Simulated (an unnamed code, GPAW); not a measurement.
## Energy-loss spectra of PbSeS (model structure) at finite momentum

What would EELS show for PbSeS (model structure) at finite q? The structure is a model built here, which may or may not match a known phase. The cell is first relaxed with the unnamed code.

Calculated with GPAW 26.7.0; DFT, RPBE, plane-wave PAW (GPAW data sets), scalar-relativistic, RPA, finite momentum transfer.

**1. The starting structure**

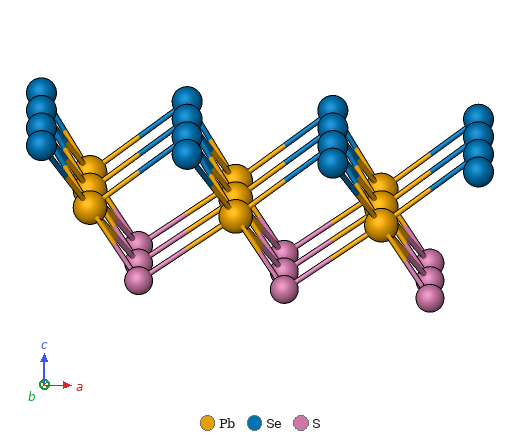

The cell as given, nearly edge on (lead orange, selenium blue, sulfur pink). 3×3×1 cells are drawn. Bonds to atoms that aren't drawn are left out. Some periodic images of atoms are drawn too.

The cell holds 3 atoms: 1 Pb, 1 Se and 1 S. Its edges and angles: a = 3.825 Å, b = 3.825 Å, c = 29.976 Å, α = 90.0°, β = 90.0°, γ = 120.0°. All Sn replaced by Pb in a single layer of SnSeS. Vacuum lies along c. The height across the vacuum is the one that the program set for its solve, not the one typed.

**2. Relaxation**

The structure was built or cut out here, so it is relaxed before any spectrum is computed.

This step: DFT, RPBE, plane-wave PAW, default files, scalar-relativistic, relaxation (unnamed code).

Input file input.yaml:

```yaml
crystal:
  lattice:
    - [3.8252831424, 5.8e-09, 0.0]
    - [-1.9126415762, 3.3127923751, 0.0]
    - [0.0, 0.0, 19.0352208]
  atoms:
    - { symbol: Pb, position: [0.3333333333, 0.6666666667, 0.49609936] }
    - { symbol: Se, position: [0.0, 0.0, 0.58110632] }
    - { symbol: S, position: [0.6666666667, 0.3333333333, 0.41889368] }
  periodic: [true, true, false]
kpoints:
  mp_grid: { grid: [7, 7, 1] }
scf:
  occupations: { method: fermi_dirac, width: 0.05 }
hamiltonian:
  xc: rpbe
output:
  forces: true
  stress: true
relax:
  f_tol: 0.02
  max_steps: 50
  cell: {}
```

The run is started by

```bash
> dft run input.yaml --threads 1 --pin off --max-ram 4096MiB --backend cpu --events-out ev --progress --plain --runs-dir out
```

Numbers of over 12 decimals in the logs are rounded to 6 here.

The program printed:

```text
[...]
F+E_penalty+E_count = -18302.35381169 eV   max|allowed force component| = 1.406e-2 eV/Å   (the final SCF, on the basis selected at the relaxed cell)
  cell:  # Å, volume = 412.5763 Å³
    - [3.986608, 6.030797990454665e-9, 0]
    - [-1.993304, 3.452504, 0]
    - [0, 0, 29.975507]
  atoms:
    - { symbol: Pb, position: [0.333333, 0.666667, 0.314830] }
    - { symbol: Se, position: [7.60370195705516e-19, 1.0386850063358245e-18, 0.371288] }
    - { symbol: S, position: [0.666667, 0.333333, 0.263944] }
[key lines of the parts left out:]
SCF converged after 9 iterations
Free energy (F): -18302.353812 eV
Fermi energy:    -6.076069 eV
P = ½ c Tr σ = 0.0276 N/m
```

The job ended after 33 s (1 thread of Arm Neoverse V2, shared host; peak memory 0.51 GiB).

With the open boundary the program solves in a cell lengthened to 30.0 Å along the normal; volumes below are of that cell.

Relaxation path:

| step | energy less that of the first step (eV) | largest force component (eV/Å) | volume (Å³) |
| --- | --- | --- | --- |
| 1 | 0.0000 | 1.0974 | 379.86 |
| 2 | -0.1285 | 0.5182 | 390.09 |
| 3 | -0.2007 | 0.2101 | 405.89 |
| 4 | -0.2075 | 0.0613 | 412.65 |
| 5 | -0.2079 | 0.0141 | 412.58 |
| 6* | -0.2083 | 0.0141 | 412.58 |

Relaxation steps marked * repeat the geometry before them on a plane-wave basis chosen anew for their cell, so energy and pressure can jump there.

Forces are held to the 6 operations that the run works with; a distortion that breaks them can't arise in this run.

| cell as run | before | after | change |
| --- | --- | --- | --- |
| a (Å) | 3.825 | 3.987 | +4.2 % |
| b (Å) | 3.825 | 3.987 | +4.2 % |

The atoms that moved most (Å, along periodic axes as changes of fractional coordinates times the final cell, across vacuum about the mean position):

| atom | dx | dy | dz | length |
| --- | --- | --- | --- | --- |
| Se2 | 0.000 | 0.000 | 0.068 | 0.068 |
| S3 | 0.000 | 0.000 | -0.062 | 0.062 |
| Pb1 | 0.000 | 0.000 | -0.006 | 0.006 |

Final coordinates:

```
Pb Se S
1.0
     3.98661    0.00000    0.00000
    -1.99330    3.45250    0.00000
     0.00000    0.00000   29.97551
Pb Se S
1 1 1
Direct
  0.33333 0.66667 0.31483
  0.00000 0.00000 0.37129
  0.66667 0.33333 0.26394
```

The relaxation ends with a largest force component of 0.014 eV/Å.

**3. Ground state**

The self-consistent density comes first; it also tells whether there is a gap, which decides the occupations and the need for a Drude term.

This step: DFT, RPBE, plane-wave PAW (GPAW data sets), scalar-relativistic, ground state (GPAW 26.7.0).

The cell differs from the one that the last finished run ended in (c 29.976 → 19.035 Å).

Input file gs.py:

```python
from ase import Atoms
from ase.dft.bandgap import bandgap
from gpaw import GPAW, PW, FermiDirac

atoms = Atoms(['Pb', 'Se', 'S'],
              cell=[[3.986608147783, 0.000000006002, 0.000000000000],
                    [-1.993304079090, 3.452503927913, 0.000000000000],
                    [0.000000000000, 0.000000000000, 19.035220800000]],
              scaled_positions=[[0.333333333333, 0.666666666667, 0.495612080300],
                                [0.000000000000, 0.000000000000, 0.584519686800],
                                [0.666666666667, 0.333333333333, 0.415480313200]],
              pbc=[True, True, False])
atoms.calc = GPAW(mode=PW(400), xc='RPBE', kpts={'size': (7, 7, 1), 'gamma': True},
                  occupations=FermiDirac(0.05), maxiter=150, txt='gs.txt')
print('energy (eV)', atoms.get_potential_energy())
print('Fermi level (eV)', atoms.calc.get_fermi_level())
print('valence electrons', atoms.calc.get_number_of_electrons())
print('gap (eV)', bandgap(atoms.calc, output=None)[0])
print('direct gap (eV)', bandgap(atoms.calc, direct=True, output=None)[0])
atoms.calc.write('gs.gpw')
```

The run is started by

```bash
> OMP_NUM_THREADS=1 python gs.py
```

The program printed:

```text
__  _  _
 | _ |_)|_||  |
 |__||  | ||/\| - 26.7.0

Versions:
  Python: 3.12.14
  ASE:    3.29.0
  Numpy:  2.5.5
  Scipy:  1.18.1
  Libxc:  7.0.0

Input parameters:
  mode=PW(ecut=400.0),
  kpts=MonkhorstPack(size=(7, 7, 1), gamma=True),
  maxiter=150,
  occupations=Occupations(name='fermi-dirac', width=0.05, fixmagmom=False),
  xc=XC(name='RPBE')

Diagonalizing LCAO Hamiltonian
Converting LCAO to pw mode

       Se
[...]
|         15 |         1.834 |     0.000 |
|         16 |         1.834 |     0.000 |

Gap: 0.403 eV
Transition (v -> c):
  (s=0, k=0, n=12, [0.00, 0.00, 0.00]) -> (s=0, k=5, n=13, [0.43, 0.00, 0.00])
Direct/indirect transitions are different
Direct gap: 0.662 eV
Transition at: (s=0, k=5, n=12, [0.43, 0.00, 0.00])
vacuum-level: 3.303  # V

--- standard output ---
energy (eV) -10.371470
Fermi level (eV) -2.762213
valence electrons 26.0
gap (eV) 0.403083
direct gap (eV) 0.662433
[key lines of the parts left out:]
Converged in 11 steps
Free energy:     -10.372522
dipole moment: (-8.952016, -11.760255, 0.038800)  # |e|*Ang
```

This step gave:

* energy: -10.37 eV
* Fermi energy: -2.762 eV
* gap on the k-mesh: 0.4031 eV
* direct gap on the mesh: 0.6624 eV
* electrons: 26

There is a gap, 0.40 eV on this mesh (points off the mesh can give less).

**4. Bands for the response**

The response needs many more empty bands than the density does.

This step: DFT, RPBE, plane-wave PAW (GPAW data sets), scalar-relativistic, bands at fixed density (GPAW 26.7.0).

Input file nscf.py:

```python
from ase.dft.bandgap import bandgap
from gpaw import GPAW, FermiDirac

calc = GPAW('gs.gpw').fixed_density(kpts={'size': (18, 18, 1), 'gamma': True}, nbands=60, convergence={'bands': 54},
                                    occupations=FermiDirac(0.001), txt='nscf.txt')
print('gap (eV)', bandgap(calc, output=None)[0])
print('direct gap (eV)', bandgap(calc, direct=True, output=None)[0])
print('top band over the Fermi level (eV)', min(calc.get_eigenvalues(kpt=k)[53] for k in range(len(calc.get_ibz_k_points()))) - calc.get_fermi_level())
calc.write('full.gpw', mode='all')
```

The run is started by

```bash
> OMP_NUM_THREADS=1 python nscf.py
```

The program printed:

```text
Diagonalizing LCAO Hamiltonian
Converting LCAO to pw mode
convergence criteria:
- Maximum integral of absolute [eigenst]ate change: 4e-08 eV^2 / valence electron
maximum number of iterations: 150

SCF iterations
|iter     |      energy | eigst |  dens |
|iter:   1||             | +3.51 |       |
|iter:   2||             | +2.19 |       |
|iter:   3||             | +1.31 |       |
[...]
|iter:  14||             | -6.80 |       |
|iter:  15||             | -7.23 |       |
|iter:  16||             | -7.55c|       |
SCF steps: 16
  __  _  _
 | _ |_)|_||  |
 |__||  | ||/\| - 26.7.0

Versions:
  Python: 3.12.14
  ASE:    3.29.0
  Numpy:  2.5.5
  Scipy:  1.18.1
  Libxc:  7.0.0

Input parameters:
  mode=PW(ecut=400.0),
  convergence={'bands': 54},
  gpts=array([20, 20, 90]),
  kpts=MonkhorstPack(size=(18, 18, 1), gamma=True),
  maxiter=150,
  nbands=60,
  occupations=Occupations(name='fermi-dirac', width=0.001, fixmagmom=False),
  parallel={},
  xc=XC(name='RPBE')

--- standard output ---
gap (eV) 0.329356
direct gap (eV) 0.603300
top band over the Fermi level (eV) 18.383086
```

This step gave:

* gap on the k-mesh: 0.3294 eV
* direct gap on the mesh: 0.6033 eV

**5. Loss at finite momentum**

At finite momentum transfer the loss function −Im 1/ε shows plasmons and single-particle transitions.

This step: DFT, RPBE, plane-wave PAW (GPAW data sets), scalar-relativistic, RPA, finite momentum transfer (GPAW 26.7.0).

Input file eels.py:

```python
import numpy as np
from gpaw.response.df import DielectricFunction

df = DielectricFunction('full.gpw', frequencies={'type': 'nonlinear', 'domega0': 0.03, 'omega2': 8},
                        ecut=50,
                        eta=0.05,
                        nbands=54,
                        truncation='2D',
                        txt='df.txt')
for i, q_c in enumerate([[0.0000000000, 0.0555555556, 0.0000000000], [0.0000000000, 0.1111111111, 0.0000000000], [0.0000000000, 0.2222222222, 0.0000000000], [0.0000000000, 0.3333333333, 0.0000000000], [0.0000000000, 0.5000000000, 0.0000000000]]):
    df.get_eels_spectrum(xc='RPA', q_c=np.array(q_c), filename=f'eels_{i}.csv')
```

The run is started by

```bash
> OMP_NUM_THREADS=1 python eels.py
```

The program printed:

```text
Using integrator: PointIntegrator
NonLinearFrequencyDescriptor(from 0.000 to 36.497 eV, 422 points)
Nonperiodic BCs:  [False False  True]
Using integrator: PointIntegrator
NonLinearFrequencyDescriptor(from 0.000 to 36.497 eV, 422 points)
Nonperiodic BCs:  [False False  True]

Calculating chi0 body with:
    Ground state adapter containing:
    Number of spins: 1
    Number of kpoints: 324
    Number of irreducible kpoints: 37
    Number of completely occupied states: 13
    Number of partially occupied states: 13

    Linear response parametrization:
    q_c: [0.0, 0.0555555556, 0.0]
    Number of frequency points: 422
    Planewave cutoff: 50.0
    Number of bands: 54
    Number of planewaves: 208
    Broadening (eta): 0.05

Integrating chi0 body.

Symmetries of q_c:
    Direct symmetries (Uq -> q): 2
    Indirect symmetries (TUq -> q): 0
In total 2 allowed symmetries.

171 groups of equivalent kpoints. 47.222222% reduction.

Integral kind: spectral function
```

This step gave:

| Item | Value |
| --- | --- |
| centre of weight of the strongest loss peak in the window | 7.129 eV |

The loss function −Im 1/ε(q,E) has structure finer than the step of the table below, so its rows give means over 1 eV, whole bins alone (the curve runs from 0 to 18.3 eV). Peaks (eV: height): q = 0.10 Å⁻¹ 3.0: 0.646, 5.1: 1.02, 7.2: 3.00, 9.6: 1.42; q = 0.20 Å⁻¹ 7.4: 1.46, 10.0: 0.916; q = 0.40 Å⁻¹ 3.9: 0.149, 8.0: 0.600, 12.4: 0.509, 15.5: 0.554; q = 0.61 Å⁻¹ 7.2: 0.308, 8.3: 0.358, 12.8: 0.342, 16.9: 0.447; q = 0.91 Å⁻¹ 2.3: 0.0879, 9.5: 0.198, 11.8: 0.230, 17.5: 0.318.

The momentum lies along (0.00, 1.00, 0.00); shown as far as the bands summed reach, 18 eV; for a sheet the height is as the program scales it; sum at mesh points, not converged in k. Loss function −Im 1/ε(q,E) against energy loss; means over each step:

| energy loss (eV) | q = 0.10 Å⁻¹ | q = 0.20 Å⁻¹ | q = 0.40 Å⁻¹ | q = 0.61 Å⁻¹ | q = 0.91 Å⁻¹ |
| --- | --- | --- | --- | --- | --- |
| 1 | 0.0800 | 0.0304 | 0.00945 | 0.00669 | 0.00526 |
| 2 | 0.148 | 0.0679 | 0.0444 | 0.0380 | 0.0310 |
| 3 | 0.404 | 0.160 | 0.0587 | 0.0464 | 0.0363 |
| 4 | 0.312 | 0.151 | 0.105 | 0.0712 | 0.0333 |
| 5 | 0.702 | 0.252 | 0.0773 | 0.0614 | 0.0531 |
| 6 | 0.677 | 0.294 | 0.142 | 0.0759 | 0.0670 |
| 7 | 1.98 | 0.811 | 0.315 | 0.204 | 0.114 |
| 8 | 0.760 | 0.831 | 0.525 | 0.313 | 0.138 |
| 9 | 0.891 | 0.532 | 0.314 | 0.256 | 0.164 |
| 10 | 1.04 | 0.780 | 0.349 | 0.192 | 0.167 |
| 11 | 0.758 | 0.713 | 0.418 | 0.284 | 0.171 |
| 12 | 0.603 | 0.687 | 0.467 | 0.302 | 0.201 |
| 13 | 0.536 | 0.576 | 0.454 | 0.321 | 0.175 |
| 14 | 0.533 | 0.619 | 0.481 | 0.312 | 0.183 |
| 15 | 0.383 | 0.540 | 0.503 | 0.359 | 0.201 |
| 16 | 0.267 | 0.398 | 0.522 | 0.404 | 0.229 |
| 17 | 0.188 | 0.263 | 0.408 | 0.413 | 0.271 |

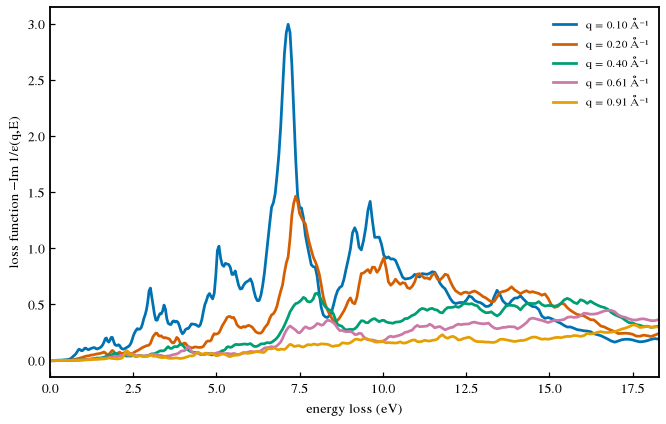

Loss function −Im 1/ε(q,E), plotted against energy loss.

**6. Summary of results**

| Property | Result |
| --- | --- |
| centre of weight of the strongest loss peak in the window (loss at finite momentum, q = 0.10 per Å) | 7.13 eV |

**Reading.** At q = 0.10 Å⁻¹ the loss function has distinct maxima near 5.1 eV, 7.2 eV, 9.2 eV and 9.6 eV. Heights and fine structure depend on the k-mesh and the broadening typed. Spin-orbit coupling is left out although heavy atoms are present. The window ends at 18 eV, and stronger loss can lie above it. Excitons are missing, and the RPBE gap shifts the onset of loss.

[Machine, clock and banner lines and Python warnings are left out of the logs.]

[Logs are printed without paths, hosts, clocks, repeated set-up lines and the standing remarks that a program may print on its own settings, such as how far it seeks lower states.]

[Hosts, paths, dates, database ids (printed as entryN), source tags and the programs' standing remarks are cut or masked in the printed files.]
